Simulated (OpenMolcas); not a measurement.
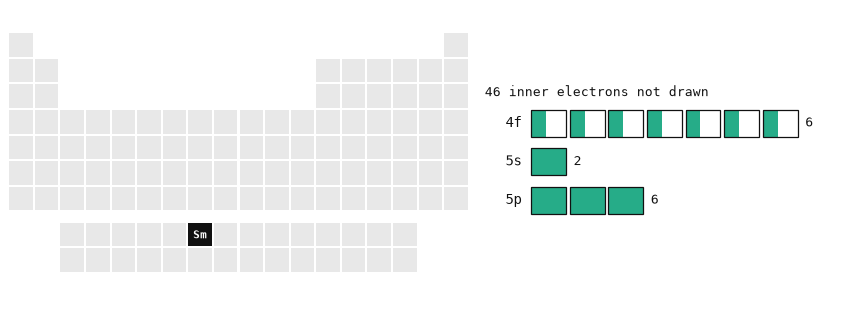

Left, the place of samarium in the periodic table; right, the outer shells of the leading configuration of the lowest level: a box for each of the 2l + 1 orbitals, shaded by the share of the shell that is filled, with the electron count at the right.

# Multiconfigurational calculation: Sm²⁺ (part 1 of 2)

Sm²⁺, among 8 point charges of −1 e at 2.27 Å, square antiprism (D4d), axial distortion 1.13, whose field is part of the energies. Computed at this level: state-averaged CASSCF, active space 6 electrons in the shell 4f, basis ANO-RCC-VDZP, DKH2 scalar Hamiltonian, spin-orbit coupling by RASSI with atomic mean-field integrals (OpenMolcas).

## Input file
```
&GATEWAY
Coord
1

Sm 0.0 0.0 0.0
Basis=ANO-RCC-VDZP
Group=NoSym
NoMove
AngMom=0.0 0.0 0.0
AMFI
XField
8 Angstrom 0
1.896814 0.785686 0.968347 -1.000000
-0.785686 1.896814 0.968347 -1.000000
-1.896814 -0.785686 0.968347 -1.000000
0.785686 -1.896814 0.968347 -1.000000
1.896814 -0.785686 -0.968347 -1.000000
0.785686 1.896814 -0.968347 -1.000000
-1.896814 0.785686 -0.968347 -1.000000
-0.785686 -1.896814 -0.968347 -1.000000
&SEWARD
&RASSCF
FileOrb=start.orb
Symmetry=1
Spin=7
nActEl=6 0 0
Inactive=27
Ras2=7
CIRoot=7 7 1
SDav=7
CIMx=300
Iter=120 100
PrWF=0.3
OrbListing=Nothing
MaxOrb=0
>>> COPY $Project.JobIph JOB001
&RASSCF
FileOrb=start.orb
Symmetry=1
Spin=5
nActEl=6 0 0
Inactive=27
Ras2=7
CIRoot=140 140 1
SDav=140
CIMx=300
Iter=120 100
PrWF=0.3
OrbListing=Nothing
MaxOrb=0
CIOnly
>>> COPY $Project.JobIph JOB002
&RASSCF
FileOrb=start.orb
Symmetry=1
Spin=3
nActEl=6 0 0
Inactive=27
Ras2=7
CIRoot=162 162 1
SDav=588
CIMx=300
Iter=120 100
PrWF=0.3
OrbListing=Nothing
MaxOrb=0
CIOnly
>>> COPY $Project.JobIph JOB003
&RASSCF
FileOrb=start.orb
Symmetry=1
Spin=1
nActEl=6 0 0
Inactive=27
Ras2=7
CIRoot=162 162 1
SDav=490
CIMx=300
Iter=120 100
PrWF=0.3
OrbListing=Nothing
MaxOrb=0
CIOnly
>>> COPY $Project.JobIph JOB004
&RASSI
NrOfJobIphs=3 7 86 77
1 2 3 4 5 6 7
1 2 3 4 5 6 7 8 9 10 11 12 13 14 15 16 17 18 19 20 21 22 23 24 25 26 27
28 29 30 31 32 33 34 35 36 37 38 39 40 41 42 43 44 45 46 47 48 49 50 51
52 53 54 55 56 57 58 59 60 61 62 63 64 65 66 67 68 69 70 71 72 73 74 75
76 77 78 79 80 81 82 83 84 85 86
1 2 3 4 5 6 7 8 9 10 11 12 13 14 15 16 17 18 19 20 21 22 23 24 25 26 27
28 29 30 31 32 33 34 35 36 37 38 39 40 41 42 43 44 45 46 47 48 49 50 51
52 53 54 55 56 57 58 59 60 61 62 63 64 65 66 67 68 69 70 71 72 73 74 75
76 77
IphNames
JOB001
JOB002
JOB003
EJob
SpinOrbit
DIPRint=1.0
SOCoupling=1000.0
Subsets=2
Property=9
'ANGMOM' 1 'ANGMOM' 2 'ANGMOM' 3 'MLTPL  1' 1 'MLTPL  1' 2 'MLTPL  1' 3
'AMFI' 1 'AMFI' 2 'AMFI' 3
SOProperty=3
'ANGMOM' 1 'ANGMOM' 2 'ANGMOM' 3
```

The file start.orb holds starting orbitals from an earlier step. A driver script formed the levels outside the program, from RASSI's spin-orbit matrix and the active-space energies, averaged over the components of each term or state.

Command:
```bash
OMP_NUM_THREADS=1 MOLCAS_MEM=2252 MOLCAS_PROJECT=a pymolcas a.inp > a.log  # once for each step of the input, in one work folder
```

## Output (extracts)
```
--- SEWARD ---
Basis set label: SM.ANO-RCC...7S6P4D2F1G.

      Electronic valence basis set:
      ------------------
      Associated Effective Charge  62.000000 au
      Associated Actual Charge     62.000000 au
      Nuclear Model: Point charge

      Shell  nPrim  nBasis  Cartesian Spherical Contaminant
         s      25       7        X
         p      22       6        X
         d      15       4                 X
         f      11       2                 X
         g       4       1                 X
                  Relativistic Douglas-Kroll-Hess integrals:
                    - DKH order of Hamiltonian: 2
                    - DKH order of Properties : 0
                  Atomic mean-field integrals
--- RASSCF ---
Wave function specifications:
      -----------------------------

      Number of closed shell electrons          54
      Number of electrons in active shells       6
      Max number of holes in RAS1 space          0
      Max nr of electrons in RAS3 space          0
      Number of inactive orbitals               27
      Number of active orbitals                  7
      Number of secondary orbitals              34
      Spin quantum number                      3.0
      State symmetry                             1
Orbital specifications:
      -----------------------

      Symmetry species                           1
                                                 a
      Frozen orbitals                            0
      Inactive orbitals                         27
      Active orbitals                            7
      RAS1 orbitals                              0
      RAS2 orbitals                              7
      RAS3 orbitals                              0
      Secondary orbitals                        34
      Deleted orbitals                           0
      Number of basis functions                 68
      Number of CSFs                             7
      Number of root(s) required                 7
      Iter CI   SX   CI       RASSCF       Energy    max ROT     max BLB   max BLB  Level Ln srch  Step   QN
          iter iter root      energy       change     param      element    value   shift minimum  type update
 Nr of preliminary CI iterations:   1
      Total energies have been shifted. Add               -10000.00 au
        1   1   10    0  -421.60377118    0.00E+00  -2.54E-02   27  42 1  7.48E-02*  0.84   0.00    SX    NO
        2   1    9    0  -421.61326245   -9.49E-03* -1.08E-02   18  42 1  3.37E-02*  0.74   0.00    SX    NO
        3   1    9    0  -421.61528914   -2.03E-03* -9.97E-03   27  42 1  1.55E-02*  0.79   0.00    SX    NO
        4   1    9    0  -421.61587073   -5.82E-04* -6.54E-03   18  42 1  8.49E-03*  0.76   0.00    SX    NO
        5   1    9    0  -421.61606651   -1.96E-04* -6.44E-03   27  39 1 -4.28E-03*  0.77   0.85    QN   YES
        6   1    9    0  -421.61615761   -9.11E-05* -8.31E-03   31  39 1 -1.90E-03*  0.77   2.32    LS   YES
        7   1    8    0  -421.61620143   -4.38E-05* -5.62E-03   27  42 1 -2.43E-03*  0.77   1.02    QN   YES
        8   1    8    0  -421.61622599   -2.46E-05* -4.04E-03   27  39 1  1.22E-03*  0.77   1.73    LS   YES
        9   1    8    0  -421.61623122   -5.24E-06* -7.98E-04   25  37 1 -1.44E-03*  0.77   1.01    QN   YES
       10   1    7    0  -421.61623573   -4.50E-06* -8.92E-04   25  37 1 -7.70E-04*  0.77   2.12    LS   YES
       11   1    7    0  -421.61623748   -1.75E-06*  2.19E-04   24  45 1 -3.98E-04*  0.77   1.00    QN   YES
       12   1    7    0  -421.61623777   -2.91E-07*  2.37E-04   24  45 1 -1.78E-04*  0.77   2.08    LS   YES
       13   1    6    0  -421.61623788   -1.07E-07*  1.95E-04   27  56 1  1.20E-04*  0.77   1.00    QN   YES
       14   1    6    0  -421.61623792   -4.67E-08*  2.92E-04   27  56 1  7.23E-05   0.77   2.50    LS   YES
       15   1    6    0  -421.61623796   -3.15E-08*  1.24E-04   27  39 1 -7.70E-05   0.77   1.18    QN   YES
       16   1    6    0  -421.61623797   -1.62E-08*  6.18E-05   27  39 1 -3.90E-05   0.77   1.46    QN   YES
       17   1    5    0  -421.61623797   -3.19E-09   1.10E-05   27  39 1 -9.77E-06   0.77   1.17    QN   YES
      Convergence after 17 iterations
       18   1    5    0  -421.61623797   -3.13E-10   1.10E-05   25  40 1 -4.22E-06   0.77   1.17    QN   YES
      Natural orbitals and occupation numbers for root  1
      sym 1:  -0.000000   1.000000   1.000000   1.000000   1.000000   1.000000   1.000000
      Natural orbitals and occupation numbers for root  2
      sym 1:   1.000000   1.000000   1.000000   1.000000   1.000000   1.000000   0.000000
      Natural orbitals and occupation numbers for root  3
      sym 1:   1.000000  -0.000000   1.000000   1.000000   1.000000   1.000000   1.000000
::    RASSCF root number  1 Total energy: -10421.62175165
::    RASSCF root number  2 Total energy: -10421.62175165
::    RASSCF root number  3 Total energy: -10421.61682798
::    RASSCF root number  4 Total energy: -10421.61682798
::    RASSCF root number  5 Total energy: -10421.61249021
::    RASSCF root number  6 Total energy: -10421.61249021
::    RASSCF root number  7 Total energy: -10421.61152614
--- RASSCF ---
Wave function specifications:
      -----------------------------

      Number of closed shell electrons          54
      Number of electrons in active shells       6
      Max number of holes in RAS1 space          0
      Max nr of electrons in RAS3 space          0
      Number of inactive orbitals               27
      Number of active orbitals                  7
      Number of secondary orbitals              34
      Spin quantum number                      2.0
      State symmetry                             1
Orbital specifications:
      -----------------------

      Symmetry species                           1
                                                 a
      Frozen orbitals                            0
      Inactive orbitals                         27
      Active orbitals                            7
      RAS1 orbitals                              0
      RAS2 orbitals                              7
      RAS3 orbitals                              0
      Secondary orbitals                        34
      Deleted orbitals                           0
      Number of basis functions                 68
      Number of CSFs                           140
      Number of root(s) required               140
      Iter CI   SX   CI       RASSCF       Energy    max ROT     max BLB   max BLB  Level Ln srch  Step   QN
          iter iter root      energy       change     param      element    value   shift minimum  type update
 Nr of preliminary CI iterations:   1
        1   1    0    0-10421.41636416    0.00E+00   0.00E+00   31  56 1 -1.77E-02*  0.00   0.00    SX    NO
      Natural orbitals and occupation numbers for root  1
      sym 1:   0.765752   0.907012   0.907229   0.926301   0.907229   0.820725   0.765752
      Natural orbitals and occupation numbers for root  2
      sym 1:   0.765752   0.907012   0.907229   0.926301   0.907229   0.820725   0.765752
      Natural orbitals and occupation numbers for root  3
      sym 1:   0.929063   0.912923   0.925732   0.753541   0.813327   0.855791   0.809624
::    RASSCF root number  1 Total energy: -10421.51864757
::    RASSCF root number  2 Total energy: -10421.51864757
::    RASSCF root number  3 Total energy: -10421.51744068
::    RASSCF root number  4 Total energy: -10421.51744068
::    RASSCF root number  5 Total energy: -10421.51733028
::    RASSCF root number  6 Total energy: -10421.50474636
::    RASSCF root number  7 Total energy: -10421.50468395
::    RASSCF root number  8 Total energy: -10421.50468395
::    RASSCF root number  9 Total energy: -10421.50449489
::    RASSCF root number 10 Total energy: -10421.50449489
::    RASSCF root number 11 Total energy: -10421.50417819
::    RASSCF root number 12 Total energy: -10421.50417819
::    RASSCF root number 13 Total energy: -10421.50376549
::    RASSCF root number 14 Total energy: -10421.50373828
::    RASSCF root number 15 Total energy: -10421.50327024
::    RASSCF root number 16 Total energy: -10421.50327024
::    RASSCF root number 17 Total energy: -10421.50283586
::    RASSCF root number 18 Total energy: -10421.50283576
::    RASSCF root number 19 Total energy: -10421.50282218
::    RASSCF root number 20 Total energy: -10421.50282218
::    RASSCF root number 21 Total energy: -10421.50257168
::    RASSCF root number 22 Total energy: -10421.50257168
::    RASSCF root number 23 Total energy: -10421.50106269
::    RASSCF root number 24 Total energy: -10421.50102533
::    RASSCF root number 25 Total energy: -10421.49952032
::    RASSCF root number 26 Total energy: -10421.49952032
::    RASSCF root number 27 Total energy: -10421.49787464
::    RASSCF root number 28 Total energy: -10421.49787464
::    RASSCF root number 29 Total energy: -10421.49653416
::    RASSCF root number 30 Total energy: -10421.49653416
--- RASSCF ---
Wave function specifications:
      -----------------------------

      Number of closed shell electrons          54
      Number of electrons in active shells       6
      Max number of holes in RAS1 space          0
      Max nr of electrons in RAS3 space          0
      Number of inactive orbitals               27
      Number of active orbitals                  7
      Number of secondary orbitals              34
      Spin quantum number                      1.0
      State symmetry                             1
Orbital specifications:
      -----------------------

      Symmetry species                           1
                                                 a
      Frozen orbitals                            0
      Inactive orbitals                         27
      Active orbitals                            7
      RAS1 orbitals                              0
      RAS2 orbitals                              7
      RAS3 orbitals                              0
      Secondary orbitals                        34
      Deleted orbitals                           0
      Number of basis functions                 68
      Number of CSFs                           588
      Number of root(s) required               162
      Iter CI   SX   CI       RASSCF       Energy    max ROT     max BLB   max BLB  Level Ln srch  Step   QN
          iter iter root      energy       change     param      element    value   shift minimum  type update
 Nr of preliminary CI iterations:   1
        1   1    0    0-10421.41050547    0.00E+00   0.00E+00   31  56 1 -2.15E-02*  0.00   0.00    SX    NO
      Natural orbitals and occupation numbers for root  1
      sym 1:   0.828920   0.835440   0.905937   0.859408   0.905937   0.835440   0.828920
      Natural orbitals and occupation numbers for root  2
      sym 1:   0.811898   0.855161   0.870333   0.903679   0.894237   0.855432   0.809260
      Natural orbitals and occupation numbers for root  3
      sym 1:   0.809260   0.855161   0.811898   0.903679   0.870333   0.855432   0.894237
::    RASSCF root number  1 Total energy: -10421.43482757
::    RASSCF root number  2 Total energy: -10421.43474981
::    RASSCF root number  3 Total energy: -10421.43474981
::    RASSCF root number  4 Total energy: -10421.43188159
::    RASSCF root number  5 Total energy: -10421.43182734
::    RASSCF root number  6 Total energy: -10421.43182734
::    RASSCF root number  7 Total energy: -10421.43166840
::    RASSCF root number  8 Total energy: -10421.43166840
::    RASSCF root number  9 Total energy: -10421.43141535
::    RASSCF root number 10 Total energy: -10421.43141535
::    RASSCF root number 11 Total energy: -10421.43108802
::    RASSCF root number 12 Total energy: -10421.43107664
::    RASSCF root number 13 Total energy: -10421.43068042
::    RASSCF root number 14 Total energy: -10421.43068042
::    RASSCF root number 15 Total energy: -10421.43020695
::    RASSCF root number 16 Total energy: -10421.43020695
::    RASSCF root number 17 Total energy: -10421.42963282
::    RASSCF root number 18 Total energy: -10421.42963282
::    RASSCF root number 19 Total energy: -10421.42889212
::    RASSCF root number 20 Total energy: -10421.42889207
::    RASSCF root number 21 Total energy: -10421.42787473
::    RASSCF root number 22 Total energy: -10421.42787473
::    RASSCF root number 23 Total energy: -10421.42640119
::    RASSCF root number 24 Total energy: -10421.42640119
::    RASSCF root number 25 Total energy: -10421.42630853
::    RASSCF root number 26 Total energy: -10421.42626115
::    RASSCF root number 27 Total energy: -10421.42626115
::    RASSCF root number 28 Total energy: -10421.42612242
::    RASSCF root number 29 Total energy: -10421.42612242
::    RASSCF root number 30 Total energy: -10421.42590710
--- RASSCF ---
Wave function specifications:
      -----------------------------

      Number of closed shell electrons          54
      Number of electrons in active shells       6
      Max number of holes in RAS1 space          0
      Max nr of electrons in RAS3 space          0
      Number of inactive orbitals               27
      Number of active orbitals                  7
      Number of secondary orbitals              34
      Spin quantum number                      0.0
      State symmetry                             1
Orbital specifications:
      -----------------------

      Symmetry species                           1
                                                 a
      Frozen orbitals                            0
      Inactive orbitals                         27
      Active orbitals                            7
      RAS1 orbitals                              0
      RAS2 orbitals                              7
      RAS3 orbitals                              0
      Secondary orbitals                        34
      Deleted orbitals                           0
      Number of basis functions                 68
      Number of CSFs                           490
      Number of root(s) required               162
      Iter CI   SX   CI       RASSCF       Energy    max ROT     max BLB   max BLB  Level Ln srch  Step   QN
          iter iter root      energy       change     param      element    value   shift minimum  type update
 Nr of preliminary CI iterations:   1
        1   1    0    0-10421.36328373    0.00E+00   0.00E+00   31  56 1 -2.49E-02*  0.00   0.00    SX    NO
      Natural orbitals and occupation numbers for root  1
      sym 1:   0.835465   0.849789   0.878686   0.872119   0.878686   0.849789   0.835465
      Natural orbitals and occupation numbers for root  2
      sym 1:   0.614257   1.025755   0.847472   1.025034   0.847472   1.025755   0.614257
      Natural orbitals and occupation numbers for root  3
      sym 1:   0.531768   1.014614   0.564245   1.045000   0.998194   0.987074   0.859104
::    RASSCF root number  1 Total energy: -10421.39688869
::    RASSCF root number  2 Total energy: -10421.39552057
::    RASSCF root number  3 Total energy: -10421.39548079
::    RASSCF root number  4 Total energy: -10421.39548079
::    RASSCF root number  5 Total energy: -10421.39536068
::    RASSCF root number  6 Total energy: -10421.39536068
::    RASSCF root number  7 Total energy: -10421.39515698
::    RASSCF root number  8 Total energy: -10421.39515698
::    RASSCF root number  9 Total energy: -10421.39487140
::    RASSCF root number 10 Total energy: -10421.39485116
::    RASSCF root number 11 Total energy: -10421.39445887
::    RASSCF root number 12 Total energy: -10421.39445887
::    RASSCF root number 13 Total energy: -10421.39392855
::    RASSCF root number 14 Total energy: -10421.39392855
::    RASSCF root number 15 Total energy: -10421.39324538
::    RASSCF root number 16 Total energy: -10421.39324538
::    RASSCF root number 17 Total energy: -10421.39238762
::    RASSCF root number 18 Total energy: -10421.39238753
::    RASSCF root number 19 Total energy: -10421.39134465
::    RASSCF root number 20 Total energy: -10421.39134465
::    RASSCF root number 21 Total energy: -10421.39012625
::    RASSCF root number 22 Total energy: -10421.39012625
::    RASSCF root number 23 Total energy: -10421.38876320
::    RASSCF root number 24 Total energy: -10421.38876320
::    RASSCF root number 25 Total energy: -10421.38854590
::    RASSCF root number 26 Total energy: -10421.38851228
::    RASSCF root number 27 Total energy: -10421.38851228
::    RASSCF root number 28 Total energy: -10421.38841284
::    RASSCF root number 29 Total energy: -10421.38841284
::    RASSCF root number 30 Total energy: -10421.38825325
```

(Continued in part 2.) Outcome of the run: converged.

Time and hardware: the OpenMolcas run behind this needed 86 s of wall time on one thread of Arm Neoverse V2. The host was shared, so the time is rough.
